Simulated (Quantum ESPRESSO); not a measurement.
# Bands by layer and vacuum level of monolayer InSe, strain +5 %, part 3 of 3

How far below the vacuum do the levels of monolayer InSe, strain +5 % lie, and where along the normal do they sit? Spin–orbit coupling is left out of the bands unless a step names it.

Quantum ESPRESSO 7.5; DFT, PBEsol, plane waves, ultrasoft GBRV pseudopotentials, scalar-relativistic.

So far, gap on the k-mesh (eV): step 2 (relaxation) 0.751.

## Step 5: Bands by layer

The bands are solved at chosen points on the fixed potential, and their plane-wave coefficients give each state's share by layer.

Input file bands.in:

```
&control
  calculation = 'bands'
  prefix = 'pes'
  outdir = './tmp'
  pseudo_dir = './pp'
  verbosity = 'high'
/
&system
  ibrav = 0
  nat = 4
  ntyp = 2
  ecutwfc = 40.0
  ecutrho = 200.0
  occupations = 'smearing'
  nbnd = 28
  smearing = 'fd'
  degauss = 0.00147
/
&electrons
  conv_thr = 2.4e-08
  mixing_beta = 0.3
  electron_maxstep = 120
  mixing_mode = 'local-TF'
  diago_full_acc = .true.
/
ATOMIC_SPECIES
Se 78.9710 se_pbesol_v1.uspp.F.UPF
In 114.8180 in_pbesol_v1.4.uspp.F.UPF
CELL_PARAMETERS angstrom
 4.200000130 0.000000000 0.000000000
 -2.100000060 3.637305110 0.000000000
 0.000000000 0.000000000 20.357711410
ATOMIC_POSITIONS crystal
Se 0.333333330 0.666666670 0.624626760
In 0.666666670 0.333333330 0.568007190
In 0.666666670 0.333333330 0.432048370
Se 0.333333330 0.666666670 0.375483510
K_POINTS crystal
48
 0.33333333 0.33333333 0.00000000 1
 0.31666667 0.31666667 0.00000000 1
 0.30000000 0.30000000 0.00000000 1
 0.28333333 0.28333333 0.00000000 1
 0.26666667 0.26666667 0.00000000 1
 0.25000000 0.25000000 0.00000000 1
 ! [... 40 more points ...]
 0.36666667 0.26666667 0.00000000 1
 0.35000000 0.30000000 0.00000000 1
```

Started as:

```sh
OMP_NUM_THREADS=1 mpirun -n 4 pw.x -nk 4 -in bands.in > bands.out
```

Log:

```text
[banner, memory and clock lines left out]
Program PWSCF v.7.5 starts

          URL

     Atomic positions and unit cell read from directory:
     ./tmp/pes.save/

     Message from routine setup:
     using ibrav=0 with symmetry is DISCOURAGED, use correct ibrav instead

     G-vector sticks info

     bravais-lattice index     =            0
     lattice parameter (alat)  =       7.9368  a.u.
     unit-cell volume          =    2098.7204 (a.u.)^3
     number of atoms/cell      =            4
     number of atomic types    =            2
     number of electrons       =        38.00
     number of Kohn-Sham states=           28
     kinetic-energy cutoff     =      40.0000  Ry
     charge density cutoff     =     200.0000  Ry
     Exchange-correlation= SLA  PW   PSX  PSC
                           (   1   4  10   8   0   0   0)

     celldm(1)=   7.936850  celldm(2)=   0.000000  celldm(3)=   0.000000
     celldm(4)=   0.000000  celldm(5)=   0.000000  celldm(6)=   0.000000

     crystal axes: (cart. coord. in units of alat)
               a(1) = (   1.000000   0.000000   0.000000 )
               a(2) = (  -0.500000   0.866025   0.000000 )
               a(3) = (   0.000000   0.000000   4.847074 )

     reciprocal axes: (cart. coord. in units 2 pi/alat)
               b(1) = (  1.000000  0.577351 -0.000000 )
               b(2) = (  0.000000  1.154701  0.000000 )
               b(3) = (  0.000000 -0.000000  0.206310 )

     PseudoPot. # 1 for Se read from file:
     ./pp/se_pbesol_v1.uspp.F.UPF
     Pseudo is Ultrasoft + core correction, Zval =  6.0
     Generated by new atomic code, or converted to UPF format
     Using radial grid of  877 points,  6 beta functions with:
                l(1) =   0
                l(2) =   0
                l(3) =   1
                l(4) =   1
                l(5) =   2
                l(6) =   2
     Q(r) pseudized with  8 coefficients,  rinner =    1.300   1.300   1.300
                                                       1.300   1.300

     PseudoPot. # 2 for In read from file:
     ./pp/in_pbesol_v1.4.uspp.F.UPF
     Pseudo is Ultrasoft + core correction, Zval = 13.0
     Generated by new atomic code, or converted to UPF format
     Using radial grid of  889 points,  6 beta functions with:
                l(1) =   0
                l(2) =   0
                l(3) =   1
                l(4) =   1
                l(5) =   2
                l(6) =   2
     Q(r) pseudized with  6 coefficients,  rinner =    1.400   1.400   1.400
                                                       1.400   1.400

     atomic species   valence    mass     pseudopotential
     Se                6.00    78.97100     Se( 1.00)
     In               13.00   114.81800     In( 1.00)

      6 Sym. Ops. (no inversion) found

                                    s                        frac. trans.

      isym =  1     identity

 cryst.   s( 1) = (     1          0          0      )
                  (     0          1          0      )
                  (     0          0          1      )

 cart.    s( 1) = (  1.0000000  0.0000000  0.0000000 )
                  (  0.0000000  1.0000000  0.0000000 )
                  (  0.0000000  0.0000000  1.0000000 )

      isym =  2     120 deg rotation - cryst. axis [0,0,1]

 cryst.   s( 2) = (     0          1          0      )
                  (    -1         -1          0      )
                  (     0          0          1      )

 cart.    s( 2) = ( -0.5000000 -0.8660258  0.0000000 )
                  (  0.8660250 -0.5000000  0.0000000 )
                  (  0.0000000  0.0000000  1.0000000 )

      isym =  3     120 deg rotation - cryst. axis [0,0,-1]

 cryst.   s( 3) = (    -1         -1          0      )
                  (     1          0          0      )
                  (     0          0          1      )

 cart.    s( 3) = ( -0.5000000  0.8660258  0.0000000 )
                  ( -0.8660250 -0.5000000  0.0000000 )
                  (  0.0000000  0.0000000  1.0000000 )

      isym =  4     inv. 180 deg rotation - cart. axis [1,0,0]

 cryst.   s( 4) = (    -1          0          0      )
                  (     1          1          0      )
                  (     0          0          1      )

 cart.    s( 4) = ( -1.0000000  0.0000000  0.0000000 )
                  (  0.0000000  1.0000000  0.0000000 )
                  (  0.0000000  0.0000000  1.0000000 )

      isym =  5     inv. 180 deg rotation - cryst. axis [0,1,0]

 cryst.   s( 5) = (     1          1          0      )
                  (     0         -1          0      )
                  (     0          0          1      )

 cart.    s( 5) = (  0.5000000  0.8660258  0.0000000 )
                  (  0.8660250 -0.5000000  0.0000000 )
                  (  0.0000000  0.0000000  1.0000000 )

      isym =  6     inv. 180 deg rotation - cryst. axis [1,1,0]

 cryst.   s( 6) = (     0         -1          0      )
                  (    -1          0          0      )
                  (     0          0          1      )

 cart.    s( 6) = (  0.5000000 -0.8660258  0.0000000 )
                  ( -0.8660250 -0.5000000  0.0000000 )
                  (  0.0000000  0.0000000  1.0000000 )

   Cartesian axes

     site n.     atom                  positions (alat units)
         1        Se     tau(   1) = (  -0.0000000   0.5773500   3.0276121  )
         2        In     tau(   2) = (   0.5000000   0.2886750   2.7531729  )
         3        In     tau(   3) = (   0.5000000   0.2886750   2.0941704  )
         4        Se     tau(   4) = (  -0.0000000   0.5773500   1.8199964  )

   Crystallographic axes

     site n.     atom                  positions (cryst. coord.)
         1        Se     tau(   1) = (  0.3333333  0.6666667  0.6246268  )
         2        In     tau(   2) = (  0.6666667  0.3333333  0.5680072  )
         3        In     tau(   3) = (  0.6666667  0.3333333  0.4320484  )
         4        Se     tau(   4) = (  0.3333333  0.6666667  0.3754835  )

     number of k points=    48  Fermi-Dirac smearing, width (Ry)=  0.0015
                       cart. coord. in units 2pi/alat
        k(    1) = (   0.3333333   0.5773505   0.0000000), wk =   0.0416667
        k(    2) = (   0.3166667   0.5484830   0.0000000), wk =   0.0416667
        k(    3) = (   0.3000000   0.5196155   0.0000000), wk =   0.0416667
        k(    4) = (   0.2833333   0.4907480   0.0000000), wk =   0.0416667
        k(    5) = (   0.2666667   0.4618804   0.0000000), wk =   0.0416667
        k(    6) = (   0.2500000   0.4330129   0.0000000), wk =   0.0416667
        k(    7) = (   0.2333333   0.4041454   0.0000000), wk =   0.0416667
        k(    8) = (   0.2166667   0.3752779   0.0000000), wk =   0.0416667
        k(    9) = (   0.2000000   0.3464103   0.0000000), wk =   0.0416667
        k(   10) = (   0.1833333   0.3175428   0.0000000), wk =   0.0416667
        k(   11) = (   0.1666667   0.2886753   0.0000000), wk =   0.0416667
        k(   12) = (   0.1500000   0.2598077   0.0000000), wk =   0.0416667
        k(   13) = (   0.1333333   0.2309402   0.0000000), wk =   0.0416667
        k(   14) = (   0.1166667   0.2020727   0.0000000), wk =   0.0416667
        k(   15) = (   0.1000000   0.1732052   0.0000000), wk =   0.0416667
        k(   16) = (   0.0833333   0.1443376   0.0000000), wk =   0.0416667
[...]
cryst. coord.
[...]
k(   41) = (   0.4666667   0.0666667   0.0000000), wk =   0.0416667
        k(   42) = (   0.4500000   0.1000000   0.0000000), wk =   0.0416667
        k(   43) = (   0.4333333   0.1333333   0.0000000), wk =   0.0416667
        k(   44) = (   0.4166667   0.1666667   0.0000000), wk =   0.0416667
        k(   45) = (   0.4000000   0.2000000   0.0000000), wk =   0.0416667
        k(   46) = (   0.3833333   0.2333333   0.0000000), wk =   0.0416667
        k(   47) = (   0.3666667   0.2666667   0.0000000), wk =   0.0416667
        k(   48) = (   0.3500000   0.3000000   0.0000000), wk =   0.0416667

     Dense  grid:   100103 G-vectors     FFT dimensions: (  36,  36, 180)

     Smooth grid:    71555 G-vectors     FFT dimensions: (  32,  32, 160)

     Dynamical RAM for                 wfc:       3.83 MB

     Dynamical RAM for     wfc (w. buffer):       3.83 MB

     Dynamical RAM for           str. fact:       3.05 MB

     Dynamical RAM for           local pot:       0.00 MB

     Dynamical RAM for          nlocal pot:       9.85 MB

     Dynamical RAM for                qrad:       2.27 MB

     Dynamical RAM for          rho,v,vnew:       9.92 MB

     Dynamical RAM for           G-vectors:       6.27 MB

     Dynamical RAM for          h,s,v(r/c):       0.14 MB

     Dynamical RAM for          <psi|beta>:       0.03 MB

     Dynamical RAM for                 psi:       7.66 MB

     Dynamical RAM for                hpsi:       7.66 MB

     Dynamical RAM for                spsi:       7.66 MB

     Dynamical RAM for      wfcinit/wfcrot:       7.68 MB

     Dynamical RAM for           addusdens:      72.93 MB

     The potential is recalculated from file :
     ./tmp/pes.save/charge-density

     negative rho (up, down):  3.414E-04 0.000E+00
     Starting wfcs are   26 randomized atomic wfcs +    2 random wfcs

     Band Structure Calculation
     Davidson diagonalization with overlap

     Computing kpt #:     1  of    12 on this pool

     Computing kpt #:     2  of    12 on this pool

     Computing kpt #:     3  of    12 on this pool

     Computing kpt #:     4  of    12 on this pool

     Computing kpt #:     5  of    12 on this pool

     Computing kpt #:     6  of    12 on this pool

     Computing kpt #:     7  of    12 on this pool

     Computing kpt #:     8  of    12 on this pool

     Computing kpt #:     9  of    12 on this pool

     Computing kpt #:    10  of    12 on this pool

     Computing kpt #:    11  of    12 on this pool

     Computing kpt #:    12  of    12 on this pool

     ethr =  6.32E-11,  avg # of iterations = 66.5

     End of band structure calculation

          k = 0.3333 0.5774 0.0000 (  9018 PWs)   bands (ev):

   -15.7536 -15.6641 -15.6576 -15.5180 -15.4157 -15.3706 -15.3550 -15.2531
   -15.2507 -15.0696 -13.0257 -12.9583  -7.2418  -6.3294  -4.7889  -4.4440
    -3.3107  -2.7810  -2.6349   1.1834   1.5148   2.5612   3.8303   4.0636
     5.1808   5.6365   6.0699   6.2096

          k = 0.3167 0.5485 0.0000 (  9008 PWs)   bands (ev):

   -15.7534 -15.6639 -15.6570 -15.5177 -15.4160 -15.3702 -15.3550 -15.2548
   -15.2489 -15.0698 -13.0304 -12.9626  -7.2408  -6.3278  -4.7699  -4.4242
    -3.3348  -2.7852  -2.6128   1.1935   1.5057   2.5547   3.8301   4.0275
     5.1098   5.5805   6.0412   6.3206

          k = 0.3000 0.5196 0.0000 (  9000 PWs)   bands (ev):

   -15.7526 -15.6634 -15.6552 -15.5169 -15.4169 -15.3696 -15.3551 -15.2572
   -15.2465 -15.0705 -13.0456 -12.9762  -7.2350  -6.3184  -4.7147  -4.3682
    -3.4038  -2.7984  -2.5480   1.2240   1.4833   2.5346   3.8319   3.9378
     4.9575   5.4673   5.9684   6.2595

          k = 0.2833 0.4907 0.0000 (  8992 PWs)   bands (ev):

   -15.7512 -15.6626 -15.6519 -15.5158 -15.4181 -15.3690 -15.3554 -15.2594
   -15.2441 -15.0717 -13.0722 -13.0000  -7.2205  -6.2949  -4.6272  -4.2816
    -3.5028  -2.8211  -2.4518   1.2717   1.4537   2.5025   3.8211   3.8341
     4.7561   5.4018   5.8710   6.1188

          k = 0.2667 0.4619 0.0000 (  8970 PWs)   bands (ev):

   -15.7487 -15.6613 -15.6468 -15.5143 -15.4192 -15.3685 -15.3561 -15.2612
   -15.2419 -15.0736 -13.1105 -13.0345  -7.1943  -6.2520  -4.5121  -4.1704
    -3.6155  -2.8528  -2.3371   1.3305   1.4208   2.4621   3.6966   3.8346
     4.5289   5.4054   5.7527   5.9457

          k = 0.2500 0.4330 0.0000 (  8980 PWs)   bands (ev):

   -15.7455 -15.6594 -15.6399 -15.5127 -15.4203 -15.3687 -15.3574 -15.2628
[...]
4.3002   5.4667   5.6113   5.7775

          k = 0.2333 0.4041 0.0000 (  8980 PWs)   bands (ev):

[...]
4.0937   5.4480   5.5683   5.6335

          k = 0.2167 0.3753 0.0000 (  8996 PWs)   bands (ev):

[...]
3.9690   5.2706   5.5218   5.6657

          k = 0.2000 0.3464 0.0000 (  8996 PWs)   bands (ev):

[...]
3.9676   5.0879   5.4449   5.5002

          k = 0.1833 0.3175 0.0000 (  8972 PWs)   bands (ev):

[...]
4.0164   4.9061   5.2892   5.3987

          k = 0.1667 0.2887 0.0000 (  8978 PWs)   bands (ev):

[...]
4.0882   4.7298   5.0936   5.3652

          k = 0.1500 0.2598 0.0000 (  8970 PWs)   bands (ev):

[...]
4.1725   4.5627   4.9162   5.3128

          k = 0.1333 0.2309 0.0000 (  8952 PWs)   bands (ev):

[...]
4.2582   4.4093   4.7581   5.2314

          k = 0.1167 0.2021 0.0000 (  8954 PWs)   bands (ev):

[...]
4.2740   4.3294   4.6211   5.1425

          k = 0.1000 0.1732 0.0000 (  8936 PWs)   bands (ev):

[...]
4.1598   4.3614   4.5101   5.0636

          k = 0.0833 0.1443 0.0000 (  8930 PWs)   bands (ev):

[...]
4.0660   4.3311   4.4279   4.9985

[...]
k = 0.4667 0.3464 0.0000 (  8974 PWs)   bands (ev):

[...]
5.6062   5.6808   6.0620   6.3199

          k = 0.4500 0.3753 0.0000 (  8974 PWs)   bands (ev):

[...]
5.3861   5.7938   6.1819   6.3002

          k = 0.4333 0.4041 0.0000 (  8994 PWs)   bands (ev):

[...]
5.1631   5.8808   6.2487   6.3226

          k = 0.4167 0.4330 0.0000 (  8988 PWs)   bands (ev):

[...]
4.9659   5.9491   6.1618   6.4187

          k = 0.4000 0.4619 0.0000 (  8980 PWs)   bands (ev):

[...]
4.8253   6.0008   6.0435   6.4245

          k = 0.3833 0.4907 0.0000 (  9000 PWs)   bands (ev):

[...]
-15.2434 -15.0707 -13.0574 -12.9868  -7.2515  -6.3427  -4.6202  -4.2555
    -3.4385  -2.8112  -2.5321   1.2188   1.3902   2.5418   3.6593   3.7210
     4.7852   5.9051   6.0285   6.3846

          k = 0.3667 0.5196 0.0000 (  9008 PWs)   bands (ev):

   -15.7534 -15.6635 -15.6560 -15.5168 -15.4174 -15.3690 -15.3547 -15.2577
   -15.2461 -15.0702 -13.0411 -12.9722  -7.2447  -6.3334  -4.7120  -4.3596
    -3.3799  -2.7954  -2.5769   1.2100   1.4636   2.5450   3.7828   3.8969
     4.8865   5.7652   6.0369   6.3542

          k = 0.3500 0.5485 0.0000 (  9014 PWs)   bands (ev):

   -15.7535 -15.6639 -15.6571 -15.5177 -15.4161 -15.3702 -15.3549 -15.2550
   -15.2488 -15.0698 -13.0299 -12.9621  -7.2420  -6.3297  -4.7695  -4.4230
    -3.3312  -2.7848  -2.6171   1.1919   1.5031   2.5559   3.8246   4.0211
     5.0795   5.6579   6.0527   6.3147

     XML data file, pseudopotentials, collected wavefunctions

                                        0.00s GPU  (     821 calls)
```

Run time: 39 s. Hardware: 4 MPI ranks of AMD EPYC 9R14 (Zen 4), shared host; 2.6 min of CPU time.

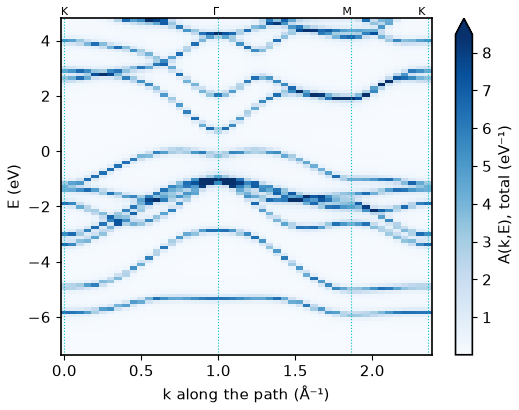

A(k,E), total over k along the path and E. Zero: valence-band maximum.

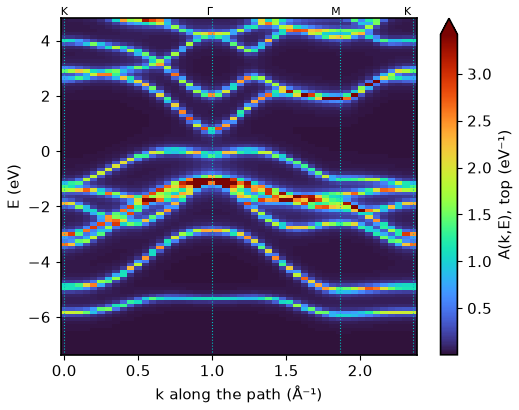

A(k,E), top over k along the path and E. Zero: valence-band maximum.

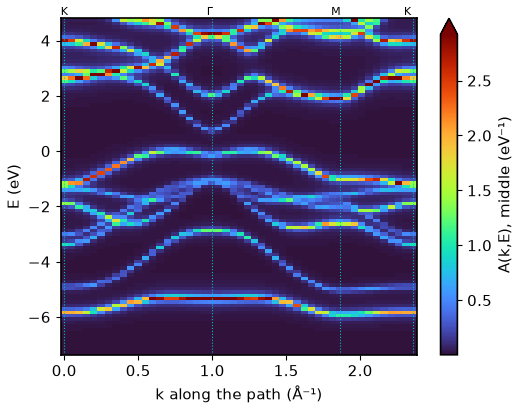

A(k,E), middle over k along the path and E. Zero: valence-band maximum.

Peaks of A(k,E) at the labelled points: for each region the eleven nearest the zero at most, each over 6 % of that point's highest, and the highest may be left out; weight and spread sum the levels within three half widths or 0.3 eV, so near peaks share levels. Peaks of the spectral function, the first 40 of 81 rows:

```csv
point,weight on,E (eV),A (1/eV),weight near the peak,rms spread of levels (eV)
K,total,-4.91,6.349,1,0
K,total,-3.37,6.486,1,0
K,total,-3.03,6.527,1,0
K,total,-1.89,6.399,1,0
K,total,-1.37,7.038,2,0.073
K,total,-1.23,6.93,2,0.073
K,total,2.59,6.348,1,0
K,total,2.93,6.531,1,0
K,total,3.97,6.315,1,0
K,top,-4.91,2.763,0.436,0
K,top,-3.37,2.611,0.402,0
K,top,-3.03,2.926,0.45,0
K,top,-1.89,2.313,0.361,0
K,top,-1.37,2.856,0.67,0.071
K,top,-1.23,1.857,0.67,0.071
K,top,2.59,1.295,0.201,0
K,top,2.93,2.187,0.338,0
K,top,3.97,1.391,0.22,0
K,middle,-4.91,0.592,0.092,0
K,middle,-3.37,0.955,0.148,0
K,middle,-3.03,0.516,0.077,0
K,middle,-1.89,1.399,0.218,0
K,middle,-1.35,1.017,0.595,0.055
K,middle,-1.23,3.096,0.595,0.055
K,middle,2.59,3.495,0.557,0
K,middle,2.93,1.823,0.272,0
K,middle,3.97,3.388,0.538,0
Γ,total,-5.33,6.292,1,0
Γ,total,-2.87,6.214,1,0
Γ,total,-1.09,15.38,4,0.05
Γ,total,-1.01,15.06,4,0.05
Γ,total,-0.13,6.465,1,0
Γ,total,0.75,6.406,1,0
Γ,total,2.05,6.219,1,0
Γ,total,4.21,12.74,2,0
Γ,top,-5.33,1.123,0.178,0
Γ,top,-2.87,2.308,0.371,0
Γ,top,-1.09,7.002,1.875,0.05
Γ,top,-1.01,7.239,1.875,0.05
Γ,top,-0.13,2.569,0.396,0
```

States with weight above 0.08 nearest the zero at K of the zone, within the window kept, -5.9 to 4.8 eV (levels that the program groups as degenerate share a row):

```csv
E (eV),"weight, total","weight, top","weight, middle"
-5.82,1.00,0.31,0.33
-4.91,1.00,0.44,0.09
-3.37,1.00,0.40,0.15
-3.02,1.00,0.45,0.08
-1.89,1.00,0.36,0.22
-1.36,1.00,0.42,0.10
-1.22,1.00,0.25,0.49
2.60,1.00,0.20,0.56
2.93,1.00,0.34,0.27
3.98,1.00,0.22,0.54
```

States with weight above 0.08 nearest the zero at Γ of the zone, within the window kept, -5.9 to 4.8 eV (levels that the program groups as degenerate share a row):

```csv
E (eV),"weight, total","weight, top","weight, middle"
-5.33,1.00,0.18,0.59
-2.88,1.00,0.37,0.20
-1.09,2.00,0.90,0.11
-0.99,2.00,0.98,0.07
-0.13,1.00,0.40,0.17
0.75,1.00,0.44,0.09
2.04,1.00,0.40,0.19
4.22,2.00,0.55,0.78
```

States with weight above 0.08 nearest the zero at M of the zone, within the window kept, -5.9 to 4.8 eV (levels that the program groups as degenerate share a row):

```csv
E (eV),"weight, total","weight, top","weight, middle"
-5.02,1.00,0.44,0.09
-2.60,1.00,0.31,0.34
-2.06,1.00,0.43,0.10
-1.84,1.00,0.47,0.06
-1.57,1.00,0.41,0.12
-1.00,1.00,0.29,0.39
1.91,1.00,0.38,0.16
1.93,1.00,0.32,0.35
4.13,1.00,0.33,0.28
4.34,1.00,0.33,0.33
```

## Step 6: What came out

```yaml
ionisation_potential: 5.74 eV
electron_affinity_kohn_sham: 4.99 eV
```

What this shows: The valence top of monolayer InSe, strain +5 % lies 5.74 eV below the vacuum and the lowest empty level 4.99 eV. The gap on the path is indirect, from a point between K and Γ to Γ. The strain counts from the parent's lattice, not from this functional's own. Spin–orbit coupling is left out, which matters for the heavy atoms here. The affinity uses the Kohn–Sham gap, which is too small, so the true affinity is lower and the true ionisation potential usually higher.

[Logs are printed without paths, hosts, clocks, repeated set-up lines and the standing remarks that a program may print on its own settings, such as how far it seeks lower states.]

[Hosts, paths, dates, database ids (printed as entryN), source tags and the programs' standing remarks are cut or masked in the printed files.]

[Maps of the electrostatic potential energy from the unnamed code leave out the sawtooth potential of an applied field or a dipole correction, so their vacuum need not be flat; work functions include it.]
